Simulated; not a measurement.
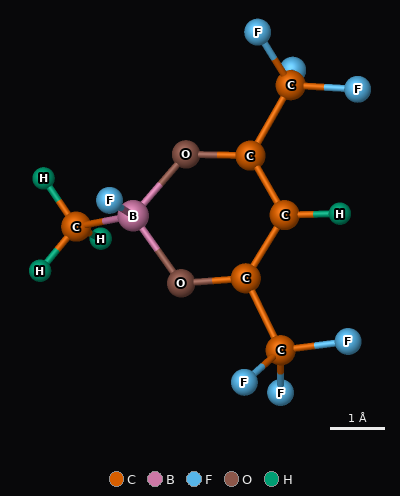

Fig. 1: The structure as given in the input (ball-and-stick view, seen at a tilt).

Molecular dynamics, with input and output: C₆H₄BF₇O₂ (part 1 of 4)

- system: C₆H₄BF₇O₂
- method: RKS revPBE/def2-SVP

The geometry comes from this level: PBE0-D4/def2-TZVP. Figures and captions count atoms from 1; the log counts them from 0 in places.

The input
```yaml
crystal:
  periodic: [false, false, false]
  atoms:
    - {symbol: C, position_ang: [-0.331750, -0.003444, 2.860585]}
    - {symbol: B, position_ang: [0.409687, 0.238856, 1.496279]}
    - {symbol: F, position_ang: [1.672302, 0.758936, 1.523829]}
    - {symbol: O, position_ang: [-0.410956, 1.191278, 0.584201]}
    - {symbol: C, position_ang: [-0.378406, 1.083112, -0.672541]}
    - {symbol: C, position_ang: [-1.031540, 2.251240, -1.413803]}
    - {symbol: F, position_ang: [-0.437049, 3.390100, -1.083969]}
    - {symbol: F, position_ang: [-0.942152, 2.094945, -2.732461]}
    - {symbol: F, position_ang: [-2.317180, 2.330317, -1.086319]}
    - {symbol: C, position_ang: [0.135451, -0.004167, -1.358123]}
    - {symbol: C, position_ang: [0.510907, -1.081184, -0.573709]}
    - {symbol: C, position_ang: [0.889717, -2.424498, -1.200277]}
    - {symbol: F, position_ang: [0.019851, -3.357256, -0.826571]}
    - {symbol: F, position_ang: [2.101494, -2.787896, -0.801849]}
    - {symbol: F, position_ang: [0.885887, -2.353965, -2.529293]}
    - {symbol: O, position_ang: [0.523363, -1.082594, 0.688039]}
    - {symbol: H, position_ang: [0.238605, -0.694281, 3.486486]}
    - {symbol: H, position_ang: [-1.332744, -0.420875, 2.727075]}
    - {symbol: H, position_ang: [-0.430840, 0.934844, 3.412049]}
    - {symbol: H, position_ang: [0.133753, -0.053968, -2.433425]}
basis:
  gaussian: {orbitals: def2-SVP}
hamiltonian: {xc: {name: revPBE}}
md: {timestep: 0.5 fs, n_steps: 50, ensemble: nve, temperature: 300, initial_velocities: maxwell_boltzmann, seed: 398}
```

Run as:
```bash
dft run in.yaml --threads 11 --pin off --events-out ev --progress --plain --max-ram 174080MiB --backend cuda --devices 0, --max-vram 75GiB
```

Output
```
Functional definition: revPBE
  name "revPBE"
  cite "Zhang & Yang, Phys. Rev. Lett. 80, 890 (1998) doi:10.1103/PhysRevLett.80.890"
  cite "Perdew, Burke & Ernzerhof, Phys. Rev. Lett. 77, 3865 (1996) doi:10.1103/PhysRevLett.77.3865"
  parameter kappa = 1.245
  parameter beta = 0.06672455060314922
  exchange = pbe_x(kappa = kappa, mu = beta*pi^2/3)
  correlation = pbe_c(beta = beta)
2656 factors; their error is unknown
mean field evaluation 1: about -30032.0882 eV, gradient 8.6e1 eV
mean field evaluation 2: about -30011.4155 eV, gradient 1.3e2 eV
mean field evaluation 4: about -30046.2416 eV, gradient 1.2e1 eV
mean field evaluation 8: about -30046.5158 eV, gradient 2.8e-1 eV
mean field evaluation 16: about -30046.3528 eV, gradient 2.1e-3 eV
mean field -30046.35281172 eV, -1104.1830996813 hartree, gradient 3.8e-5 eV, S^2 0.000000; 0 other end points of the search recorded, 0 dependent functions left out
the calculation of the forces begins
reference -30046.35285509 eV, -1104.1831012750 hartree; 62, 62 occupied and 182, 182 virtual orbitals, 2656 factors
md step     0: t =     0.00 fs  T =   300.0 K  F+E_penalty+E_count = -30046.35281172 eV  E_kin = 0.698004 eV  conserved = -30045.65480773 eV  (33 SCF iters)
these checks for a lower state are left out or cut short: starts, cluster_reference, orbital_swaps, neighbouring_geometries, increment
2656 factors; their error is unknown
mean field -30046.36157863 eV, -1104.1834218591 hartree, gradient 1.1e-5 eV, S^2 0.000000; 0 other end points of the search recorded, 0 dependent functions left out
the calculation of the forces begins
reference -30046.36162199 eV, -1104.1834234527 hartree; 62, 62 occupied and 182, 182 virtual orbitals, 2656 factors
md step     1: t =     0.50 fs  T =   303.8 K  F+E_penalty+E_count = -30046.36157863 eV  E_kin = 0.706778 eV  conserved = -30045.65480059 eV  (34 SCF iters)
[... from here on the SCF iterations and repeated set-up lines of each step are left out, up to the last step ...]
md step     2: t =     1.00 fs  T =   298.9 K  F+E_penalty+E_count = -30046.34983187 eV  E_kin = 0.695399 eV  conserved = -30045.65443243 eV  (34 SCF iters)
md step     3: t =     1.50 fs  T =   287.5 K  F+E_penalty+E_count = -30046.32280200 eV  E_kin = 0.668905 eV  conserved = -30045.65389721 eV  (36 SCF iters)
md step     4: t =     2.00 fs  T =   273.0 K  F+E_penalty+E_count = -30046.28851924 eV  E_kin = 0.635137 eV  conserved = -30045.65338228 eV  (36 SCF iters)
md step     5: t =     2.50 fs  T =   258.7 K  F+E_penalty+E_count = -30046.25491897 eV  E_kin = 0.601915 eV  conserved = -30045.65300400 eV  (36 SCF iters)
md step     6: t =     3.00 fs  T =   247.2 K  F+E_penalty+E_count = -30046.22796809 eV  E_kin = 0.575172 eV  conserved = -30045.65279607 eV  (35 SCF iters)
md step     7: t =     3.50 fs  T =   239.9 K  F+E_penalty+E_count = -30046.21101239 eV  E_kin = 0.558270 eV  conserved = -30045.65274272 eV  (35 SCF iters)
md step     8: t =     4.00 fs  T =   237.3 K  F+E_penalty+E_count = -30046.20490931 eV  E_kin = 0.552090 eV  conserved = -30045.65281904 eV  (35 SCF iters)
md step     9: t =     4.50 fs  T =   238.7 K  F+E_penalty+E_count = -30046.20838132 eV  E_kin = 0.555370 eV  conserved = -30045.65301086 eV  (36 SCF iters)
md step    10: t =     5.00 fs  T =   242.8 K  F+E_penalty+E_count = -30046.21829751 eV  E_kin = 0.564994 eV  conserved = -30045.65330396 eV  (36 SCF iters)
md step    11: t =     5.50 fs  T =   247.7 K  F+E_penalty+E_count = -30046.22998856 eV  E_kin = 0.576326 eV  conserved = -30045.65366262 eV  (35 SCF iters)
md step    12: t =     6.00 fs  T =   251.0 K  F+E_penalty+E_count = -30046.23791578 eV  E_kin = 0.583909 eV  conserved = -30045.65400671 eV  (35 SCF iters)
md step    13: t =     6.50 fs  T =   250.5 K  F+E_penalty+E_count = -30046.23699724 eV  E_kin = 0.582788 eV  conserved = -30045.65420900 eV  (35 SCF iters)
md step    14: t =     7.00 fs  T =   245.2 K  F+E_penalty+E_count = -30046.22457487 eV  E_kin = 0.570442 eV  conserved = -30045.65413316 eV  (37 SCF iters)
md step    15: t =     7.50 fs  T =   235.8 K  F+E_penalty+E_count = -30046.20240580 eV  E_kin = 0.548689 eV  conserved = -30045.65371717 eV  (37 SCF iters)
md step    16: t =     8.00 fs  T =   225.4 K  F+E_penalty+E_count = -30046.17739790 eV  E_kin = 0.524326 eV  conserved = -30045.65307190 eV  (36 SCF iters)
md step    17: t =     8.50 fs  T =   218.0 K  F+E_penalty+E_count = -30046.15970019 eV  E_kin = 0.507196 eV  conserved = -30045.65250393 eV  (36 SCF iters)
md step    18: t =     9.00 fs  T =   217.3 K  F+E_penalty+E_count = -30046.15800629 eV  E_kin = 0.505642 eV  conserved = -30045.65236437 eV  (35 SCF iters)
md step    19: t =     9.50 fs  T =   224.2 K  F+E_penalty+E_count = -30046.17435672 eV  E_kin = 0.521558 eV  conserved = -30045.65279919 eV  (36 SCF iters)
md step    20: t =    10.00 fs  T =   235.7 K  F+E_penalty+E_count = -30046.20208078 eV  E_kin = 0.548472 eV  conserved = -30045.65360864 eV  (36 SCF iters)
md step    21: t =    10.50 fs  T =   246.9 K  F+E_penalty+E_count = -30046.22876629 eV  E_kin = 0.574381 eV  conserved = -30045.65438526 eV  (36 SCF iters)
md step    22: t =    11.00 fs  T =   252.5 K  F+E_penalty+E_count = -30046.24232707 eV  E_kin = 0.587541 eV  conserved = -30045.65478643 eV  (36 SCF iters)
md step    23: t =    11.50 fs  T =   249.9 K  F+E_penalty+E_count = -30046.23622798 eV  E_kin = 0.581520 eV  conserved = -30045.65470842 eV  (36 SCF iters)
md step    24: t =    12.00 fs  T =   239.4 K  F+E_penalty+E_count = -30046.21120979 eV  E_kin = 0.556932 eV  conserved = -30045.65427782 eV  (36 SCF iters)
md step    25: t =    12.50 fs  T =   223.4 K  F+E_penalty+E_count = -30046.17352853 eV  E_kin = 0.519801 eV  conserved = -30045.65372768 eV  (36 SCF iters)
md step    26: t =    13.00 fs  T =   205.5 K  F+E_penalty+E_count = -30046.13150336 eV  E_kin = 0.478245 eV  conserved = -30045.65325805 eV  (36 SCF iters)
md step    27: t =    13.50 fs  T =   188.9 K  F+E_penalty+E_count = -30046.09241365 eV  E_kin = 0.439447 eV  conserved = -30045.65296671 eV  (36 SCF iters)
md step    28: t =    14.00 fs  T =   175.4 K  F+E_penalty+E_count = -30046.06089173 eV  E_kin = 0.408040 eV  conserved = -30045.65285128 eV  (36 SCF iters)
md step    29: t =    14.50 fs  T =   165.9 K  F+E_penalty+E_count = -30046.03882410 eV  E_kin = 0.385961 eV  conserved = -30045.65286311 eV  (36 SCF iters)
md step    30: t =    15.00 fs  T =   160.3 K  F+E_penalty+E_count = -30046.02601474 eV  E_kin = 0.373056 eV  conserved = -30045.65295885 eV  (36 SCF iters)
md step    31: t =    15.50 fs  T =   158.0 K  F+E_penalty+E_count = -30046.02084527 eV  E_kin = 0.367725 eV  conserved = -30045.65312037 eV  (35 SCF iters)
md step    32: t =    16.00 fs  T =   157.9 K  F+E_penalty+E_count = -30046.02062224 eV  E_kin = 0.367280 eV  conserved = -30045.65334191 eV  (35 SCF iters)
md step    33: t =    16.50 fs  T =   158.2 K  F+E_penalty+E_count = -30046.02178187 eV  E_kin = 0.368181 eV  conserved = -30045.65360042 eV  (36 SCF iters)
md step    34: t =    17.00 fs  T =   157.5 K  F+E_penalty+E_count = -30046.02034633 eV  E_kin = 0.366511 eV  conserved = -30045.65383535 eV  (36 SCF iters)
md step    35: t =    17.50 fs  T =   154.3 K  F+E_penalty+E_count = -30046.01292582 eV  E_kin = 0.358978 eV  conserved = -30045.65394763 eV  (36 SCF iters)
md step    36: t =    18.00 fs  T =   148.0 K  F+E_penalty+E_count = -30045.99823783 eV  E_kin = 0.344404 eV  conserved = -30045.65383344 eV  (36 SCF iters)
md step    37: t =    18.50 fs  T =   139.7 K  F+E_penalty+E_count = -30045.97859407 eV  E_kin = 0.325139 eV  conserved = -30045.65345514 eV  (36 SCF iters)
md step    38: t =    19.00 fs  T =   132.1 K  F+E_penalty+E_count = -30045.96028578 eV  E_kin = 0.307366 eV  conserved = -30045.65291936 eV  (35 SCF iters)
md step    39: t =    19.50 fs  T =   128.6 K  F+E_penalty+E_count = -30045.95178213 eV  E_kin = 0.299297 eV  conserved = -30045.65248490 eV  (36 SCF iters)
md step    40: t =    20.00 fs  T =   132.1 K  F+E_penalty+E_count = -30045.95975703 eV  E_kin = 0.307323 eV  conserved = -30045.65243434 eV  (36 SCF iters)
md step    41: t =    20.50 fs  T =   142.7 K  F+E_penalty+E_count = -30045.98491764 eV  E_kin = 0.332054 eV  conserved = -30045.65286336 eV  (36 SCF iters)
md step    42: t =    21.00 fs  T =   157.8 K  F+E_penalty+E_count = -30046.02065432 eV  E_kin = 0.367076 eV  conserved = -30045.65357857 eV  (35 SCF iters)
md step    43: t =    21.50 fs  T =   172.7 K  F+E_penalty+E_count = -30046.05593364 eV  E_kin = 0.401713 eV  conserved = -30045.65422036 eV  (34 SCF iters)
md step    44: t =    22.00 fs  T =   183.2 K  F+E_penalty+E_count = -30046.08066717 eV  E_kin = 0.426168 eV  conserved = -30045.65449957 eV  (35 SCF iters)
md step    45: t =    22.50 fs  T =   187.3 K  F+E_penalty+E_count = -30046.09010336 eV  E_kin = 0.435749 eV  conserved = -30045.65435482 eV  (35 SCF iters)
md step    46: t =    23.00 fs  T =   185.7 K  F+E_penalty+E_count = -30046.08590291 eV  E_kin = 0.431966 eV  conserved = -30045.65393726 eV  (36 SCF iters)
md step    47: t =    23.50 fs  T =   180.7 K  F+E_penalty+E_count = -30046.07401396 eV  E_kin = 0.420533 eV  conserved = -30045.65348137 eV  (36 SCF iters)
md step    48: t =    24.00 fs  T =   175.4 K  F+E_penalty+E_count = -30046.06120640 eV  E_kin = 0.408043 eV  conserved = -30045.65316333 eV  (36 SCF iters)
md step    49: t =    24.50 fs  T =   171.6 K  F+E_penalty+E_count = -30046.05236118 eV  E_kin = 0.399327 eV  conserved = -30045.65303409 eV  (36 SCF iters)
these checks for a lower state are left out or cut short: starts, cluster_reference, orbital_swaps, neighbouring_geometries, increment
2656 factors; their error is unknown
mean field evaluation 416: about -30046.0493 eV, gradient 3.7e-1 eV
mean field -30046.04957499 eV, -1104.1719559369 hartree, gradient 1.6e-5 eV, S^2 0.000000; 0 other end points of the search recorded, 0 dependent functions left out
the calculation of the forces begins
reference -30046.04961803 eV, -1104.1719575186 hartree; 62, 62 occupied and 182, 182 virtual orbitals, 2656 factors
2656 factors; their error is unknown
mean field -30046.04957499 eV, -1104.1719559369 hartree, gradient 2.3e-5 eV, S^2 0.000000; 1 other end points of the search recorded, 0 dependent functions left out
the calculation of the forces begins
reference -30046.04961803 eV, -1104.1719575186 hartree; 62, 62 occupied and 182, 182 virtual orbitals, 2656 factors
md step    50: t =    25.00 fs  T =   170.4 K  F+E_penalty+E_count = -30046.04957499 eV  E_kin = 0.396531 eV  conserved = -30045.65304396 eV  (36 SCF iters)
```

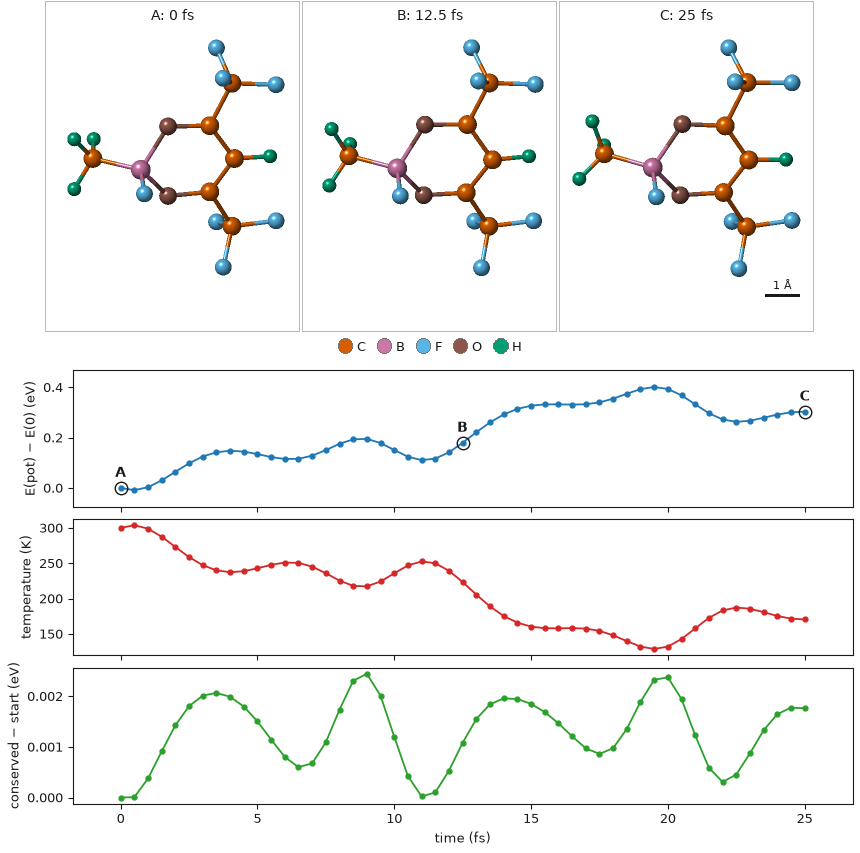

Fig. 2: Frames of the molecular dynamics (ball-and-stick, seen at a tilt) above the curves, on which the letters mark them. The trajectory kept here has 51 frames over 25 fs. The temperature starts at 300 K, ranges from 129 to 304 K and averages 166 K over the second half. The potential energy ends 0.303 eV above its first value. The conserved quantity stays within 0.0024 eV. After an unweighted best fit of the last frame on the first, the root-mean-square displacement is 0.20 Å, and H17 has moved furthest (0.53 Å).

```
Total energy: -30046.04961803 eV, -1104.1719575186 hartree
Atom 0 at    -0.407362     0.132346     2.924629 Å, force    -1.470112     1.599959    -0.374186 eV/Å
Atom 1 at     0.410036     0.353375     1.557076 Å, force    -0.077504    -0.816316    -0.120152 eV/Å
Atom 2 at     1.748733     0.715659     1.591514 Å, force    -0.635211     0.486591    -0.039686 eV/Å
Atom 3 at    -0.438938     1.265987     0.568959 Å, force     0.774024    -0.751155    -0.078670 eV/Å
Atom 4 at    -0.368582     1.076030    -0.715030 Å, force    -0.739888     1.034081     0.738594 eV/Å
Atom 5 at    -1.062234     2.237400    -1.450706 Å, force     0.406345    -0.810758     0.762014 eV/Å
Atom 6 at    -0.364126     3.312508    -1.015362 Å, force    -0.745324     0.728603    -0.607402 eV/Å
Atom 7 at    -0.978762     2.132415    -2.797408 Å, force    -0.322528     0.298010     0.364715 eV/Å
Atom 8 at    -2.369432     2.270194    -1.038321 Å, force     0.761377     0.526037    -0.675428 eV/Å
Atom 9 at     0.195713     0.001761    -1.364755 Å, force     0.316622    -0.259613    -1.477645 eV/Å
Atom 10 at     0.537684    -1.081544    -0.566141 Å, force     0.045004    -1.173219     1.579239 eV/Å
Atom 11 at     0.892438    -2.462454    -1.221001 Å, force    -0.104137     0.172100    -0.359002 eV/Å
Atom 12 at    -0.034411    -3.425445    -0.884884 Å, force     1.226052     0.722170     0.079120 eV/Å
Atom 13 at     2.168152    -2.784339    -0.849668 Å, force    -1.050678    -0.360088    -0.075939 eV/Å
Atom 14 at     0.870587    -2.369661    -2.592512 Å, force     0.087468    -0.026875     0.722614 eV/Å
Atom 15 at     0.504582    -1.067228     0.738068 Å, force    -0.064902    -0.063449    -1.295322 eV/Å
Atom 16 at     0.240950    -0.132918     3.754184 Å, force     0.458756    -0.348289     0.540007 eV/Å
Atom 17 at    -1.249544    -0.621723     2.840393 Å, force     0.604399     0.479526     0.026628 eV/Å
Atom 18 at    -0.911194     1.153272     3.233993 Å, force     0.714423    -1.499575    -0.472548 eV/Å
Atom 19 at     0.261749    -0.054468    -2.479318 Å, force    -0.184186     0.062257     0.763050 eV/Å
Dipole moment:    -0.212519    -0.042363    -0.486867 e Å
```

Trajectory as extended XYZ (Å, eV, eV/Å), 40 of the 51 frames kept, from step=0 to step=50
```
20
Properties=species:S:1:pos:R:3:forces:R:3 step=0 time_fs=0.0 energy=-30046.35281 temperature=300.0
C    -0.3317   -0.0034    2.8606    0.0166   0.0027  -0.0863
B     0.4097    0.2389    1.4963   -0.1912  -0.0699   0.1835
F     1.6723    0.7589    1.5238    0.7359   0.3046   0.0505
O    -0.4110    1.1913    0.5842   -0.2568   0.3530   1.1925
C    -0.3784    1.0831   -0.6725   -0.2180   0.4634  -0.7781
C    -1.0315    2.2512   -1.4138    0.1773  -0.3218   0.1687
F    -0.4370    3.3901   -1.0840    0.5424   0.9767   0.3188
F    -0.9422    2.0949   -2.7325    0.0908  -0.1534  -1.1703
F    -2.3172    2.3303   -1.0863   -1.1070   0.0399   0.3131
C     0.1355   -0.0042   -1.3581    0.1011   0.0261  -0.3388
C     0.5109   -1.0812   -0.5737    0.1949  -0.5419  -0.7322
C     0.8897   -2.4245   -1.2003   -0.1050   0.3656   0.1373
F     0.0199   -3.3573   -0.8266   -0.7699  -0.7808   0.3506
F     2.1015   -2.7879   -0.8018    1.0614  -0.2860   0.3765
F     0.8859   -2.3540   -2.5293   -0.0055   0.0811  -1.1811
O     0.5234   -1.0826    0.6880    0.0268  -0.3371   1.2243
H     0.2386   -0.6943    3.4865    0.2846  -0.3561   0.3314
H    -1.3327   -0.4209    2.7271   -0.5188  -0.2150  -0.0387
H    -0.4308    0.9348    3.4120   -0.0580   0.4778   0.2931
H     0.1338   -0.0540   -2.4334   -0.0016  -0.0287  -0.6149
20
Properties=species:S:1:pos:R:3:forces:R:3 step=1 time_fs=0.5 energy=-30046.36158 temperature=303.8
C    -0.3311   -0.0010    2.8586   -0.5231   0.6045   0.1532
B     0.4082    0.2401    1.4973   -0.1112  -0.0159   0.0986
F     1.6734    0.7567    1.5252    0.7074   0.3248   0.0514
O    -0.4116    1.1933    0.5830   -0.2519   0.3359   1.1896
C    -0.3803    1.0820   -0.6737   -0.2085   0.5480  -0.6900
C    -1.0326    2.2499   -1.4133    0.1919  -0.2772   0.0741
F    -0.4341    3.3884   -1.0816    0.4718   0.8982   0.2858
F    -0.9421    2.0950   -2.7353    0.0619  -0.1260  -1.0281
F    -2.3187    2.3279   -1.0842   -1.0437   0.0637   0.2772
C     0.1378   -0.0024   -1.3562    0.1135  -0.1011  -0.7162
C     0.5119   -1.0811   -0.5765    0.1949  -0.5396  -0.2940
C     0.8894   -2.4266   -1.2011   -0.1102   0.4688   0.2023
F     0.0186   -3.3579   -0.8290   -0.7645  -0.8067   0.3799
F     2.1021   -2.7864   -0.8041    1.0715  -0.3246   0.4062
F     0.8858   -2.3547   -2.5277   -0.0103   0.0800  -1.2993
O     0.5234   -1.0793    0.6912    0.0126  -0.4177   0.8712
H     0.2404   -0.6748    3.4872    0.4305  -0.5704   0.4971
H    -1.3382   -0.4269    2.7259   -0.2409  -0.1219   0.0003
H    -0.4459    0.9496    3.4253    0.0147  -0.0458  -0.0821
H     0.1332   -0.0614   -2.4376   -0.0067   0.0230  -0.3771
```

Cost: the run behind this (20 atoms in its input) took 53 s on one NVIDIA H100 GPU, with 11 threads of AMD EPYC 7R13. The host was shared with other jobs. The program was a development build.
